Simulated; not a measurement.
# InSe: P on a Se site, part 3 of 4

Aim: put P on a Se site into a supercell of InSe, relax it, and see where its spin, its levels and any extra charge sit.

DFT PBE, scalar-relativistic, plane waves, PAW.

## Step 4: The neutral defect

Contents of input.yaml:

```yaml
crystal:
  lattice:
    - [8.1, 0.0, 0.0]
    - [-4.05, 7.014806, 0.0]
    - [0.0, 0.0, 16.93]
  atoms:
    - { symbol: In, position: [0.1668557916, 0.3331246493, 0.1681504593] }
    - { symbol: In, position: [0.1674325785, 0.8333749546, 0.1684015132] }
    - { symbol: In, position: [0.6665840039, 0.3325164187, 0.1684028592] }
    - { symbol: In, position: [0.6666117445, 0.8333701937, 0.1684070324] }
    - { symbol: In, position: [0.3248127017, 0.1750018068, 0.662939707], spin: 0.2 }
    - { symbol: In, position: [0.3248057687, 0.6474542716, 0.6627477593], spin: 0.2 }
    - { symbol: In, position: [0.8523325178, 0.1749166482, 0.6627984274], spin: 0.2 }
    - { symbol: In, position: [0.8339970537, 0.665811243, 0.6666962466] }
    - { symbol: In, position: [0.1669276097, 0.3330248653, 0.3338438337] }
    - { symbol: In, position: [0.167548209, 0.8333297761, 0.3343350244] }
    - { symbol: In, position: [0.6665975478, 0.3323811152, 0.3343356241] }
    - { symbol: In, position: [0.6666185723, 0.8333092645, 0.3343436896] }
    - { symbol: In, position: [0.3340845042, 0.1656939563, 0.8294785082] }
    - { symbol: In, position: [0.3339777499, 0.6659335817, 0.8293133861] }
    - { symbol: In, position: [0.8337863779, 0.1657553299, 0.8293522906] }
    - { symbol: In, position: [0.83397563, 0.6657752021, 0.8323362295] }
    - { symbol: P, position: [0.1673561604, 0.3323590197, 0.5912616445], spin: 0.2 }
    - { symbol: Se, position: [0.1687973982, 0.8332840032, 0.5946540565] }
    - { symbol: Se, position: [0.6665197925, 0.3309424825, 0.5946800743] }
    - { symbol: Se, position: [0.6666209786, 0.8331715025, 0.5945818826] }
    - { symbol: Se, position: [0.3335205947, 0.1664498002, 0.0928228763] }
    - { symbol: Se, position: [0.3335441788, 0.6664397523, 0.0928054451] }
    - { symbol: Se, position: [0.8335411631, 0.1664373821, 0.0928072227] }
    - { symbol: Se, position: [0.833543835, 0.6663946163, 0.0933291352] }
    - { symbol: Se, position: [0.1672802673, 0.3324630806, 0.9058901092] }
    - { symbol: Se, position: [0.1686714631, 0.8330966548, 0.9066151038] }
    - { symbol: Se, position: [0.6666744538, 0.3311085177, 0.9066323766] }
    - { symbol: Se, position: [0.6665610079, 0.8331415825, 0.9065292432] }
    - { symbol: Se, position: [0.333097157, 0.166824254, 0.4096002449] }
    - { symbol: Se, position: [0.3331136648, 0.6654063452, 0.4095885834] }
    - { symbol: Se, position: [0.8345406471, 0.1668261952, 0.4095872457] }
    - { symbol: Se, position: [0.8335945649, 0.666339345, 0.4089878821] }
magnetization:
  spin_polarized: true
basis:
  ecutwfc: 420
  fft_grid_basis: typed
kpoints:
  mp_grid: { grid: [3, 3, 1] }
hamiltonian:
  xc: pbe
  pseudopotentials: { kind: paw }
scf:
  occupations: { method: gaussian, width: 0.05 }
output:
  forces: true
  stress: false
  eigenvalues: true
  bader: true
  write_density: true
  volumetric_format: npy
  populations: true
```

Started as:

```
$ dft run input.yaml --threads 4 --pin off --max-ram 10240MiB --backend cpu --events-out ev --progress --plain --runs-dir out
```

Output:

```text
Warning: RAYON_NUM_THREADS=4 ignored (pool sized by the plan → 4); use --threads N
Engine: dft, aarch64-unknown-linux-gnu
Pseudopotentials: kind: paw
Pseudopotential: In, paw, valence charge 13, recommended cutoff 420 eV (normal), In.paw
Pseudopotential: P, paw, valence charge 5, recommended cutoff 420 eV (normal), P.paw
Pseudopotential: Se, paw, valence charge 16, recommended cutoff 420 eV (normal), Se.paw
Functional definition: PBE
  parameter kappa = 0.804
  parameter beta = 0.06672455060314922
  exchange = pbe_x(kappa = kappa, mu = beta*pi^2/3)
  correlation = pbe_c(beta = beta)
Crystal: 32 atoms, lattice volume = 961.961 Å³
Basis set: ecut = 420 eV, 18855 PW (Γ), exchange–correlation on 120×120×240 points (8 copies of the dense FFT grid, shifted against one another)
Bands: 273, of which v1, the nominal top of the filled ones, is band 227 counted from 1 (226 counted from 0)
Symmetry: 1 space group operations
Space group: P1 (ITA 1), of the structure as read, at distance tolerance 9.9e-5 Å
Magnetic group: BNS 1.1 (UNI 1), of the structure as read, at distance tolerance 9.9e-5 Å
k-points: 5 of 9 (time reversal used)
Non-local potential: In, projectors of the file, l = 0: 2, l = 1: 2, l = 2: 2, l = 3: 2
Non-local potential: P, projectors of the file, l = 0: 2, l = 1: 2, l = 2: 2
Non-local potential: Se, projectors of the file, l = 0: 2, l = 1: 2, l = 2: 3, l = 3: 1
PAW form: soft (Blöchl's): semilocal exchange-correlation on the pseudo side does not see the compensation charge
PAW one-centre angular grid: In, 590 points (default); XC on 64 Gauss nodes
PAW one-centre angular grid: P, 110 points (default); XC on 64 Gauss nodes
PAW one-centre angular grid: Se, 590 points (default); XC on 64 Gauss nodes
Starting moments: Σ|m| = 0.8 μB on 4 of 32 sites
Initial wavefunctions: pseudopotential atomic-orbital guess
Functional: x = pbe(κ = 0.804, μ = 0.2195149727645171), c = pbe(β = 0.06672455060314922)
SCF iter   1: F=—  HF=-172377.277088 eV  |F-HF|=—  |Δ(HF+E_count)|=         —  Δρ=1.73e-2 (↑1.57e-2 ↓1.73e-2)  dr2=2.85e1  dr2_m=7.41e-2  M=0.075 μB ∫|m|=0.121 μB  β_m=0.30  ethr=3.10e-3  ⟨swp⟩=6.0  Hψ=10672  notcnv=0  defer=2
preconditioner: auto → Resta (q_TF=auto, 2.406 Å⁻¹)  ε∞=3.2  [insulator: Δε(μ)=0.440 eV  Ē_g=14.023 eV  σ=0.050 eV  W_gap=0.52  n_scr=234 (ndim 8)  ℏωp=20.8 eV  f_vac=0.037  D(μ)=14.56/eV (n_scr^D=68)  ε∞_Penn≈3.2]
spin=Collinear: Resta preconditioning applied to the charge; magnetization (m = ρ↑ − ρ↓) channel mixes plain (no charge-response kernel on spin).
SCF iter   2: F=—  HF=-172373.485077 eV  |F-HF|=—  |Δ(HF+E_count)|=    3.79e0  Δρ=1.11e-2 (↑1.03e-2 ↓1.11e-2)  dr2=6.30e0  dr2_m=3.63e-2  M=0.113 μB ∫|m|=0.134 μB  β_m=0.30  ethr=3.10e-3  ⟨swp⟩=3.0  Hψ=3296  notcnv=0  defer=394
preconditioner: auto → Kerker (q_TF=auto, 2.406 Å⁻¹)  [metal: Δε(μ)=0.001 eV  Ē_g=13.915 eV  σ=0.050 eV  W_gap=0.01  n_scr=234 (ndim 8)  ℏωp=20.8 eV  f_vac=0.042  D(μ)=14.37/eV (n_scr^D=68)]
spin=Collinear: Kerker preconditioning applied to the charge; magnetization (m = ρ↑ − ρ↓) channel mixes plain (no charge-response kernel on spin).
SCF iter   3: F=—  HF=-172372.642890 eV  |F-HF|=—  |Δ(HF+E_count)|=   8.42e-1  Δρ=6.69e-3 (↑6.34e-3 ↓6.69e-3)  dr2=3.46e0  dr2_m=1.78e-2  M=0.154 μB ∫|m|=0.169 μB  β_m=0.30  ethr=1.39e-3  ⟨swp⟩=3.0  Hψ=3218  notcnv=0  defer=392
SCF iter   4: F=—  HF=-172372.218045 eV  |F-HF|=—  |Δ(HF+E_count)|=   4.25e-1  Δρ=2.01e-3 (↑2.01e-3 ↓2.00e-3)  dr2=7.63e-1  dr2_m=8.91e-3  M=0.148 μB ∫|m|=0.161 μB  β_m=0.30  ethr=7.64e-4  ⟨swp⟩=2.3  Hψ=3103  notcnv=0  defer=393
SCF iter   5: F=—  HF=-172372.192283 eV  |F-HF|=—  |Δ(HF+E_count)|=   2.58e-2  Δρ=1.94e-3 (↑1.94e-3 ↓1.86e-3)  dr2=4.40e-1  dr2_m=4.50e-3  M=0.143 μB ∫|m|=0.158 μB  β_m=0.30  ethr=1.69e-4  ⟨swp⟩=2.6  Hψ=3013  notcnv=0  defer=394
SCF iter   6: F=—  HF=-172372.183093 eV  |F-HF|=—  |Δ(HF+E_count)|=   9.19e-3  Δρ=1.08e-3 (↑1.07e-3 ↓1.08e-3)  dr2=1.18e-1  dr2_m=2.27e-3  M=0.141 μB ∫|m|=0.155 μB  β_m=0.30  ethr=9.71e-5  ⟨swp⟩=2.5  Hψ=4685  notcnv=0  defer=394
SCF iter   7: F=—  HF=-172372.161209 eV  |F-HF|=—  |Δ(HF+E_count)|=   2.19e-2  Δρ=7.45e-4 (↑6.87e-4 ↓7.45e-4)  dr2=6.55e-2  dr2_m=1.14e-3  M=0.142 μB ∫|m|=0.154 μB  β_m=0.30  ethr=2.61e-5  ⟨swp⟩=2.0  Hψ=4607  notcnv=0  defer=394
SCF iter   8: F=—  HF=-172372.168475 eV  |F-HF|=—  |Δ(HF+E_count)|=   7.27e-3  Δρ=5.34e-4 (↑4.73e-4 ↓5.34e-4)  dr2=2.94e-2  dr2_m=5.69e-4  M=0.143 μB ∫|m|=0.156 μB  β_m=0.30  ethr=1.45e-5  ⟨swp⟩=2.0  Hψ=4409  notcnv=0  defer=394
Mixer restart at iter 8: flushing history
spin-set hold released at iteration 8 (site moments contracting): the magnetisation degrees of freedom join the quasi-Newton model from the next iteration; the mixer history was flushed
SCF iter   9: F=—  HF=-172372.163625 eV  |F-HF|=—  |Δ(HF+E_count)|=   4.85e-3  Δρ=3.95e-4 (↑3.57e-4 ↓3.95e-4)  dr2=2.71e-2  dr2_m=2.88e-4  M=0.144 μB ∫|m|=0.156 μB  β_m=0.46  ethr=6.49e-6  ⟨swp⟩=2.0  Hψ=2856  notcnv=0  defer=394
[... 6 lines left out ...]
SCF iter  16: F=—  HF=-172372.161845 eV  |F-HF|=—  |Δ(HF+E_count)|=   3.46e-6  Δρ=1.57e-5 (↑1.29e-5 ↓1.57e-5)  dr2=8.62e-5  dr2_m=9.19e-7  M=0.205 μB ∫|m|=0.226 μB  β_m=0.96  ethr=5.30e-8  ⟨swp⟩=2.0  Hψ=2906  notcnv=0  defer=394
SCF iter  17: F=—  HF=-172372.162094 eV  |F-HF|=—  |Δ(HF+E_count)|=   2.49e-4  Δρ=1.24e-5 (↑1.24e-5 ↓1.11e-5)  dr2=2.42e-5  dr2_m=8.33e-7  M=0.220 μB ∫|m|=0.243 μB  β_m=0.98  ethr=1.90e-8  ⟨swp⟩=2.1  Hψ=3065  notcnv=0  defer=394
SCF iter  18: F=—  HF=-172372.162100 eV  |F-HF|=—  |Δ(HF+E_count)|=   6.12e-6  Δρ=1.00e-5 (↑9.98e-6 ↓1.00e-5)  dr2=5.66e-6  dr2_m=6.94e-7  M=0.232 μB ∫|m|=0.256 μB  β_m=0.91  ethr=5.34e-9  ⟨swp⟩=3.0  Hψ=4277  notcnv=0  defer=394
SCF iter  19: F=—  HF=-172372.162104 eV  |F-HF|=—  |Δ(HF+E_count)|=   3.86e-6  Δρ=8.99e-6 (↑8.32e-6 ↓8.99e-6)  dr2=3.74e-6  dr2_m=5.75e-7  M=0.241 μB ∫|m|=0.265 μB  β_m=0.94  ethr=1.25e-9  ⟨swp⟩=3.0  Hψ=4842  notcnv=0  defer=394
SCF iter  20: F=—  HF=-172372.162109 eV  |F-HF|=—  |Δ(HF+E_count)|=   5.53e-6  Δρ=7.26e-6 (↑7.26e-6 ↓7.04e-6)  dr2=1.12e-6  dr2_m=3.94e-7  M=0.255 μB ∫|m|=0.281 μB  β_m=0.97  ethr=8.26e-10  ⟨swp⟩=3.1  Hψ=5171  notcnv=0  defer=394
SCF iter  21: F=—  HF=-172372.162112 eV  |F-HF|=—  |Δ(HF+E_count)|=   2.85e-6  Δρ=6.04e-6 (↑5.72e-6 ↓6.04e-6)  dr2=4.45e-7  dr2_m=2.89e-7  M=0.262 μB ∫|m|=0.289 μB  β_m=0.98  ethr=2.47e-10  ⟨swp⟩=3.3  Hψ=4999  notcnv=0  defer=394
SCF iter  22: F=—  HF=-172372.162114 eV  |F-HF|=—  |Δ(HF+E_count)|=   1.82e-6  Δρ=5.25e-6 (↑4.80e-6 ↓5.25e-6)  dr2=1.98e-7  dr2_m=2.18e-7  M=0.268 μB ∫|m|=0.296 μB  β_m=0.99  ethr=9.83e-11  ⟨swp⟩=3.0  Hψ=4810  notcnv=0  defer=394
SCF iter  23: F=—  HF=-172372.162115 eV  |F-HF|=—  |Δ(HF+E_count)|=   1.20e-6  Δρ=4.49e-6 (↑4.18e-6 ↓4.49e-6)  dr2=6.36e-8  dr2_m=1.63e-7  M=0.272 μB ∫|m|=0.300 μB  β_m=1.00  ethr=2.21e-11  ⟨swp⟩=14.6  Hψ=15690  notcnv=0
SCF iter  24: F=—  HF=-172372.162117 eV  |F-HF|=—  |Δ(HF+E_count)|=   2.03e-6  Δρ=2.91e-6 (↑2.62e-6 ↓2.91e-6)  dr2=7.21e-8  dr2_m=6.41e-8  M=0.282 μB ∫|m|=0.311 μB  β_m=1.00  ethr=1.40e-11  ⟨swp⟩=6.6  Hψ=10001  notcnv=0
SCF iter  25: F=-172372.162118 eV  HF=-172372.162119 eV  |F-HF|=2.81e-8  |Δ(HF+E_count)|=   1.13e-6  Δρ=7.11e-7 (↑7.11e-7 ↓6.40e-7)  dr2=9.26e-8  dr2_m=3.99e-10  M=0.296 μB ∫|m|=0.328 μB  ethr=1.40e-11  ⟨swp⟩=8.0  Hψ=11033  notcnv=0
SCF 1 converged in 25 iterations: F = -172372.162118 eV  dr2 = 9.26e-8
SCF converged after 25 iterations
Magnetization: 0.2964 μB (226.6482 up, 226.3518 down)
Absolute magnetization: 0.3233 μB (∫|ρ↑−ρ↓|, with the PAW one-centre terms)
Spin contamination: 0.0005 ħ² per cell (⟨S²⟩ above its minimum at these occupations)
Per-site moments (μB) at R_I (Å): [(0.00042591013056273716, 1.098671305575018), (0.0008428189498354908, 1.0988391227040772), (0.0008436976092902112, 1.0988108748955123), (0.000838565302471616, 1.0989033661756586), (0.0016388977944047144, 1.0394220743396176), (0.0016383985896582269, 1.0394916144556041), (0.0016392679631467531, 1.0394798426134282), (0.0005891912423147158, 1.0916325199182217), (0.000378115457577991, 1.0976502535266734), (0.0007919927081278339, 1.0979974396588794), (0.0007927628590898305, 1.098007150708131), (0.0007877452109005669, 1.0979490158269631), (0.004037029310626256, 1.102916292219871), (0.004055448988976718, 1.1031515672072514), (0.0040513978399116446, 1.1030723957083457), (0.0005085666066886083, 1.0985867407981307), (0.039919524109493655, 1.0394220743396176), (0.007663950294391379, 1.0916325199182217), (0.007670857517171041, 1.0917245004645413), (0.007649911103035144, 1.091700549961127), (0.003797156212421953, 1.098682519482391), (0.0037914880923889224, 1.0986784772538503), (0.003791512464239772, 1.098671305575018), (0.005738477574769287, 1.099204188898225), (0.01686301530231733, 1.1029191128059361), (0.012480298751447174, 1.0986524191960068), (0.012471633110630874, 1.0986350549787591), (0.01251486772431863, 1.0985867407981307), (0.004692881053716201, 1.097660779895196), (0.004646097217890212, 1.0976502535266734), (0.0046545868647539556, 1.0976596319804177), (0.0041657627962534685, 1.0979490158269631)]
Free energy (F): -172372.162118 eV
Harris-Foulkes:  -172372.162119 eV  (|F-HF|=2.81e-8)
Internal energy: -172372.146806 eV  (E = F + TS)
E sigma→0 (E₀):  -172372.154462 eV
Entropy (-TS):   -0.015312 eV (-0.479 meV/atom)
Fermi energy:    6.770542 eV
--- Per-component energies (eV) ---
  E_band       = -7087.833229
  E_kinetic    = 5725.593507
  E_local      = -62205.193575  (includes V_loc(G=0)·N_el)
  E_nonlocal   = -3026.734732
  E_hartree    = 28556.123642
  E_xc         = -5063.397700
  E_vxc        = -3113.541974  (∫ρ·V_xc dr)
  E_paw        = -95719.516636  (= ΣΔE_a)
  E_vpaw       = -1580.198523  (= ΣTr[D̂ρ^β])
  E_aug_tail   = -0.008591  (compensation charges beyond the density's cutoff)
  E_ewald      = -40639.012721
  E_smearing   = -0.015312  (= −TS)
  E_closure    = 0.000000  (closes the sum)
  Σ components = -172372.162118   (vs F -172372.162118, Δ=0.00e0)
--- Forces (eV/Å), atoms counted from 1 ---
  atom   1  In     0.00055181    -0.00015760     0.00992888
  atom   2  In    -0.00129918    -0.00101346     0.00220913
  atom   3  In     0.00000399     0.00174346     0.00265129
  atom   4  In     0.00165233    -0.00125406     0.00144937
  atom   5  In     0.01329112    -0.00799604     0.00464407
  atom   6  In     0.00016569     0.01297707     0.00672619
  atom   7  In    -0.01236255    -0.00585255     0.00590496
  atom   8  In     0.00002047    -0.00134908     0.00302458
  atom   9  In    -0.00001365    -0.00031301     0.00371311
  atom  10  In     0.00276649     0.00212939     0.00360441
  atom  11  In    -0.00022985    -0.00360379     0.00395365
  atom  12  In    -0.00316355     0.00227301     0.00311790
  atom  13  In     0.00319012    -0.00197961    -0.00214272
  atom  14  In     0.00119715     0.00432795     0.00128374
  atom  15  In    -0.00260335    -0.00351174     0.00054760
  atom  16  In    -0.00084684     0.00105611    -0.01019736
  atom  17  P     -0.00152522     0.00140032    -0.01050967
  atom  18  Se     0.00028257     0.00059145    -0.00402125
  atom  19  Se     0.00010238     0.00077483    -0.00410627
  atom  20  Se    -0.00125220     0.00012539    -0.00181144
  atom  21  Se     0.00098022    -0.00101121    -0.00243758
  atom  22  Se     0.00097008     0.00070379    -0.00144354
  atom  23  Se     0.00004704    -0.00159558    -0.00171516
  atom  24  Se    -0.00051683     0.00076564    -0.00098990
  atom  25  Se    -0.00150006     0.00159530     0.00436471
  atom  26  Se     0.00334736     0.00076444    -0.00572738
  atom  27  Se     0.00022588    -0.00343049    -0.00576040
  atom  28  Se    -0.00373622     0.00194879    -0.00451070
  atom  29  Se    -0.00111222     0.00097739    -0.00093622
  atom  30  Se     0.00013160    -0.00124992    -0.00056417
  atom  31  Se     0.00099829     0.00051976    -0.00072218
  atom  32  Se     0.00023718    -0.00035633     0.00050985
  max |Σ_I F_I| component: 3.75e-5 eV/Å
--- Band table (eV; the first three rows and the last of 10) ---
  k-point 0 ↑: bands = ["-40.8171", "-40.8171", "-40.8101", "-40.8100", "-40.8100", "-40.8098", "-40.8098", "-40.8097", "-40.8059", "-40.8058", "-40.8055", "-40.8054", "-40.8053", "-40.8051", "-40.7986", "-40.7986", "-40.7964", "-40.7964", "-40.7885", "-40.7883", "-40.7881", "-40.7881", "-40.7878", "-40.7876", "-40.7876", "-40.7858", "-40.7856", "-40.7854", "-40.7850", "-40.7849", "-40.7847", "-40.7796", "-40.7795", "-40.7794", "-40.7778", "-40.7775", "-40.7773", "-40.7762", "-40.7761", "-40.7677", "-40.5086", "-40.5083", "-40.5081", "-40.5079", "-40.5069", "-40.5066", "-40.4970", "-40.4965", "-40.4952", "-40.4940", "-40.4936", "-40.4922", "-40.4900", "-40.4896", "-40.4881", "-40.4682", "-40.4681", "-40.4611", "-40.4609", "-40.4580", "-40.3836", "-40.3829", "-40.3824", "-40.3812", "-40.3805", "-40.3800", "-40.3572", "-40.3566", "-40.3565", "-40.3560", "-40.3558", "-40.3554", "-40.3477", "-40.3469", "-40.3465", "-8.2537", "-8.2532", "-8.2532", "-8.1543", "-8.1528", "-8.1527", "-8.1427", "-8.0841", "-8.0841", "-8.0824", "-7.9617", "-7.9617", "-7.9597", "-7.9587", "-7.9587", "-7.8982", "-7.8967", "-7.8967", "-7.8823", "-7.8819", "-7.8818", "-7.8818", "-7.8701", "-7.8700", "-7.8443", "-7.8157", "-7.8150", "-7.8150", "-7.8057", "-7.8052", "-7.8052", "-7.7792", "-7.7645", "-7.7635", "-7.7635", "-7.7531", "-7.7530", "-7.7103", "-7.7086", "-7.7086", "-7.7020", "-7.7020", "-7.6792", "-7.6730", "-7.6398", "-7.6395", "-7.5882", "-7.5880", "-7.5655", "-7.5579", "-7.5578", "-7.5467", "-7.5467", "-7.5412", "-7.5377", "-7.5248", "-7.5245", "-7.4838", "-7.4836", "-7.4706", "-7.4460", "-7.4456", "-7.4313", "-7.4312", "-7.4278", "-7.3768", "-7.3768", "-7.2996", "-7.2994", "-7.2986", "-7.2820", "-7.2619", "-7.2323", "-7.2322", "-7.2115", "-7.2114", "-7.1895", "-7.1541", "-7.0796", "-7.0793", "-6.6764", "-6.5445", "-6.2589", "-5.9372", "-5.5708", "-5.5707", "-5.5705", "-5.4987", "-5.4985", "-5.4966", "-5.2455", "-5.2451", "-5.2172", "-5.1000", "-5.0995", "-2.5137", "0.3272", "0.3319", "0.3319", "0.5283", "0.7093", "0.7560", "0.7569", "1.0731", "1.0799", "1.0800", "1.1422", "1.5101", "1.5286", "1.5293", "2.6429", "3.2447", "3.2456", "3.2609", "3.5934", "3.9334", "3.9335", "3.9701", "4.1893", "4.1917", "4.2510", "4.2844", "4.2887", "4.2889", "4.4523", "4.4589", "4.4589", "4.6944", "4.7238", "4.7240", "4.7829", "4.7918", "4.7941", "4.8178", "4.8200", "4.8745", "5.0935", "5.1059", "5.1066", "5.3266", "5.3273", "5.3891", "5.4032", "5.4038", "5.5596", "5.5607", "5.7037", "5.7044", "5.7428", "6.1781", "6.1782", "6.9362", "7.2062", "7.9651", "7.9740", "7.9741", "8.0276", "8.0283", "8.0872", "8.4787", "8.7187", "8.7223", "8.7244", "8.7768", "8.8464", "8.8485", "8.9829", "9.2614", "10.1238", "10.1263", "10.1728", "10.3077", "10.3130", "10.3141", "10.6161", "10.6171", "10.8430", "10.8627", "10.8630", "11.0104", "11.0156", "11.0171", "11.0590", "11.0716", "11.0736", "11.2739", "11.2740", "11.6362", "11.6946", "11.6955", "11.9788", "12.0976", "12.0978", "12.5355", "12.5359", "12.7750", "12.9286", "12.9305"]
[... 3 lines left out ...]
--- Löwdin populations: 32 sites ---
  site symbol       q [e]    m [muB]
     0     In     12.7604     0.0011
     1     In     12.7606     0.0022
     2     In     12.7606     0.0022
     3     In     12.7606     0.0022
     4     In     12.7924     0.0029
     5     In     12.7923     0.0029
     6     In     12.7923     0.0029
     7     In     12.7502     0.0010
     8     In     12.7591     0.0014
     9     In     12.7624     0.0022
    10     In     12.7624     0.0022
    11     In     12.7624     0.0022
    12     In     12.7620     0.0097
    13     In     12.7621     0.0098
    14     In     12.7620     0.0097
    15     In     12.7610     0.0003
    16      P      5.2447     0.0768
    17     Se     16.1925     0.0120
    18     Se     16.1925     0.0120
    19     Se     16.1923     0.0119
    20     Se     16.1682     0.0048
    21     Se     16.1681     0.0048
    22     Se     16.1681     0.0048
    23     Se     16.1678     0.0076
    24     Se     16.1923     0.0256
    25     Se     16.1896     0.0186
    26     Se     16.1896     0.0186
    27     Se     16.1898     0.0186
    28     Se     16.1547     0.0058
    29     Se     16.1548     0.0057
    30     Se     16.1548     0.0058
    31     Se     16.1595     0.0055
  spilling = 0.001893 (of n_electrons = 453.000000)
--- Bader charges: 32 sites ---
  site symbol  charge [e]  shift [e]    m [muB]
     0     In      0.6958     0.0016     0.0011
     1     In      0.6950     0.0016     0.0023
     2     In      0.6950     0.0016     0.0023
     3     In      0.6949     0.0016     0.0022
     4     In      0.6816     0.0021     0.0061
     5     In      0.6822     0.0021     0.0061
     6     In      0.6820     0.0021     0.0061
     7     In      0.7175     0.0018     0.0019
     8     In      0.6980     0.0017     0.0010
     9     In      0.6966     0.0016     0.0022
    10     In      0.6966     0.0016     0.0022
    11     In      0.6967     0.0016     0.0022
    12     In      0.6710     0.0015     0.0111
    13     In      0.6704     0.0015     0.0112
    14     In      0.6706     0.0015     0.0112
    15     In      0.6930     0.0016     0.0018
    16      P     -0.7094     0.0030     0.0679
    17     Se     -0.7077     0.0017     0.0109
    18     Se     -0.7078     0.0017     0.0109
    19     Se     -0.7076     0.0017     0.0109
    20     Se     -0.6798     0.0016     0.0052
    21     Se     -0.6796     0.0016     0.0052
    22     Se     -0.6796     0.0016     0.0052
    23     Se     -0.6805     0.0016     0.0078
    24     Se     -0.7015     0.0015     0.0236
    25     Se     -0.6984     0.0016     0.0177
    26     Se     -0.6984     0.0016     0.0177
    27     Se     -0.6987     0.0016     0.0177
    28     Se     -0.6711     0.0016     0.0065
    29     Se     -0.6713     0.0016     0.0065
    30     Se     -0.6713     0.0016     0.0065
    31     Se     -0.6744     0.0017     0.0056
  estimated error of the sums over rays = 3.3e-4 e
```

Run time: 5.7 min. Hardware: 4 threads of Arm Neoverse V2, shared host; peak memory 5.5 GiB.

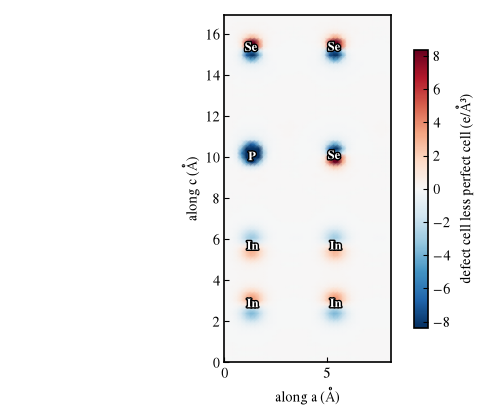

Density of the defect cell less that of the perfect one in a lattice plane of the grid's cell (edges 8.10 and 16.93 Å, at 0.331 of the third edge), which holds In and P and Se; moved atoms show as pairs of gain and loss.

[end of part 3 of 4]
